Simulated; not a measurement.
# HfMg3Re: a trial structure relaxed, part 3 of 3

The task: take a trial cell of HfMg3Re to zero force and stress.

DFT PBE, scalar-relativistic, plane waves, PAW. Earlier steps stand in the parts before.

## 4. Spin check on a coarse mesh

input.yaml reads:

```yaml
crystal:
  lattice:
    - [4.9227643617, 0.0, 0.0]
    - [0.0, 4.9227643617, 0.0]
    - [0.0, 0.0, 4.9227643617]
  atoms:
    - { symbol: Mg, position: [0.5, 0.0, 0.5] }
    - { symbol: Mg, position: [0.0, 0.5, 0.5] }
    - { symbol: Mg, position: [0.5, 0.5, 0.0] }
    - { symbol: Hf, position: [0.0, 0.0, 0.0] }
    - { symbol: Re, position: [0.5, 0.5, 0.5], spin: 1.0 }
basis:
  ecutwfc: 420
kpoints:
  mp_grid: { grid: [4, 4, 4] }
hamiltonian:
  xc: pbe
scf:
  occupations: { method: gaussian, width: 0.1 }
  lower_state_search: "off"
output:
  forces: true
  stress: true
  eigenvalues: true
  populations: true
magnetization:
  spin_polarized: true
```

The run is started by

```bash
> dft run input.yaml --threads 1 --pin off --max-ram 2048MiB --backend cpu --events-out ev --progress --plain --runs-dir out
```

The log of the run, shortened:

```text
[...]
SCF converged after 17 iterations
Magnetization: -0.0000 μB (35.5000 up, 35.5000 down)
Absolute magnetization: 0.0000 μB (∫|ρ↑−ρ↓|, with the PAW one-centre terms)
Spin contamination: 0.0000 ħ² per cell (⟨S²⟩ above its minimum at these occupations)
[...]
        0.000000       0.027916       0.000000
        0.000000       0.000000       0.027916
  P = ⅓ Tr σ = 0.0279 GPa (0.279 kbar)
--- Band table (eV; the first three rows and the last of 20) ---
[...]
--- Löwdin populations: 5 sites ---
  site symbol       q [e]    m [muB]
     0     Mg      9.0483     0.0000
     1     Mg      9.0483     0.0000
     2     Mg      9.0483     0.0000
     3     Hf     26.2241    -0.0000
     4     Re     16.5122     0.0000
  spilling = 0.015759 (of n_electrons = 71.000000)
```

Run time: 22 s. Hardware: 1 thread of Arm Neoverse N1, shared host; peak memory 0.42 GiB.

Per atom:

```csv
atom,Löwdin electrons
Mg1,9.05
Mg2,9.05
Mg3,9.05
Hf4,26.22
Re5,16.51
```

The Löwdin counts miss 1.12 of the 71 electrons, which the atomic orbitals do not span, so they are no charges.

The same cell is solved with trial moments on Re. The largest site moment that stays is 0.00 μB and the cell's total 0.00 μB. The workflow keeps spin only above 0.25 μB on a site, so the next run goes without spin.

## 5. Relaxation on the finer mesh

The end of the coarse run is made exact in the group found at a tolerance of 0.06 Å and reduced to its primitive cell.

input.yaml reads:

```yaml
crystal:
  lattice:
    - [4.9227643617, 0.0, 0.0]
    - [0.0, 4.9227643617, 0.0]
    - [0.0, 0.0, 4.9227643617]
  atoms:
    - { symbol: Mg, position: [0.5, 0.0, 0.5] }
    - { symbol: Mg, position: [0.0, 0.5, 0.5] }
    - { symbol: Mg, position: [0.5, 0.5, 0.0] }
    - { symbol: Hf, position: [0.0, 0.0, 0.0] }
    - { symbol: Re, position: [0.5, 0.5, 0.5] }
basis:
  ecutwfc: 420
kpoints:
  mp_grid: { grid: [8, 8, 8] }
hamiltonian:
  xc: pbe
scf:
  occupations: { method: gaussian, width: 0.1 }
output:
  forces: true
  stress: true
  eigenvalues: true
  write_density: true
  write_potential: true
  elf: true
  volumetric_format: npy
relax:
  adjacent_minimum: "off"
  f_tol: 0.01
  max_steps: 80
  cell: { stress_tol: 0.05 }
```

The run is started by

```bash
> dft run input.yaml --threads 1 --pin off --max-ram 2048MiB --backend cpu --events-out ev --progress --plain --runs-dir out
```

The log of the run, shortened:

```text
Warning: RAYON_NUM_THREADS=1 ignored (pool sized by the plan → 1); use --threads N
[...]
Pseudopotentials: kind: paw
Pseudopotential: Mg, paw, valence charge 10, recommended cutoff 420 eV (normal), Mg.paw
Pseudopotential: Hf, paw, valence charge 26, recommended cutoff 420 eV (normal), Hf.paw
Pseudopotential: Re, paw, valence charge 15, recommended cutoff 420 eV (normal), Re.paw
Functional definition: PBE
[...]
Crystal: 5 atoms, lattice volume = 119.296 Å³
[...]
    - [4.926869222374603, -3.234960453462935e-35, 1.6049416203226965e-35]
    - [-3.234960453462935e-35, 4.926869222374603, 8.024708101613482e-36]
    - [1.6049416203226965e-35, 8.024708101613482e-36, 4.926869222374603]
  atoms:
    - { symbol: Mg, position: [0.5, -1.0188264550156761e-38, 0.5] }
    - { symbol: Mg, position: [3.183832671924061e-38, 0.5, 0.5] }
    - { symbol: Mg, position: [0.5, 0.5, -1.910299603154069e-39] }
    - { symbol: Hf, position: [-1.910299603154434e-38, -7.004431878232925e-39, -2.1013295634698772e-38] }
    - { symbol: Re, position: [0.5, 0.5, 0.5] }
```

Wall time 59 s (1 thread of Arm Neoverse N1, shared host); peak memory 0.47 GiB.

Relaxation path:

| step | E - E(step 1) (eV/cell) | largest force component (eV/Å) | pressure (GPa) | volume (Å³) |
| --- | --- | --- | --- | --- |
| 1 | 0.0000 | 0.0000 | 0.16 | 119.30 |
| 2 | -0.0001 | 0.0000 | 0.02 | 119.60 |
| 3 | -0.0002 | 0.0000 | 0.02 | 119.60 |

Step 1 is the start. Step 3 repeats the geometry before it on a plane-wave basis chosen anew for that cell, so its energy need not be comparable with the rows above.

|  | before | after | change |
| --- | --- | --- | --- |
| a (Å) | 4.923 | 4.927 | +0.1 % |
| b (Å) | 4.923 | 4.927 | +0.1 % |
| c (Å) | 4.923 | 4.927 | +0.1 % |
| volume (Å³/atom) | 23.86 | 23.92 | +0.3 % |
| shortest distance (Å) | 2.461 | 2.463 | +0.1 % |
| space group (0.01 Å) | Pm-3m | Pm-3m | same |

Forces and stress were held to the start's 48 operations: a distortion of lower symmetry was not tested.

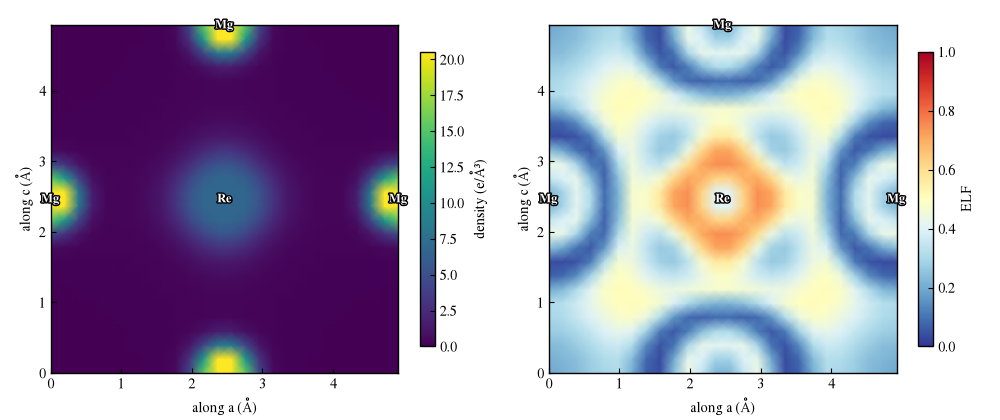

Density (left) and ELF (right) in a lattice plane of the grid's cell (edges 4.93 and 4.93 Å, at 0.500 of the third edge), which holds Mg and Re. Only atoms in the plane are labelled; the density scale stops at 20.53 e/Å³. Both are smooth fields of the valence electrons: close to the nuclei they are not physical.

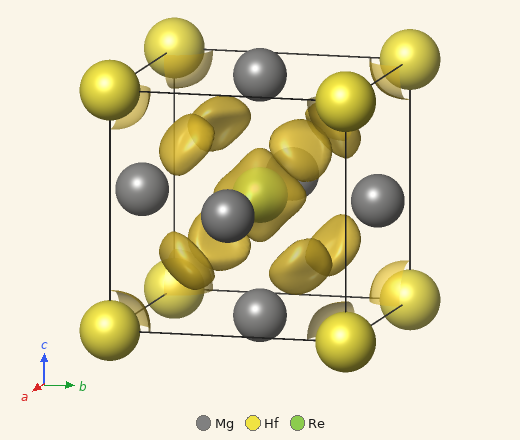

Surface of ELF = 0.54, drawn in one cell.

The highest ELF values outside the cores: 0.60 between the atoms, 2.0 Å from Hf.

## 6. Outcome

This closing draws on all 3 parts. Changes of volume or cell count from the first structure of part 1.

| quantity | value |
| --- | --- |
| symmetry at the end (tolerance 0.05 Å) | space group Pm-3m (No. 221) |
| conventional cell | a = 4.927 Å, b = 4.927 Å, c = 4.927 Å, α = 90.00°, β = 90.00°, γ = 90.00° |
| volume | 23.92 Å³/atom |
| energy over the elements | +1.20 eV/atom |
| gap on the mesh | none (metal) |

In words: The space group Pm-3m (No. 221) is kept, and the volume per atom grows by 31.8 % from the first guess. With a positive formation energy it can't be a ground state. No finished test with a distortion of lower symmetry is shown, so the end may be a saddle point. The runs treat Hf, Re without spin-orbit coupling. Other magnetic orders were not searched.
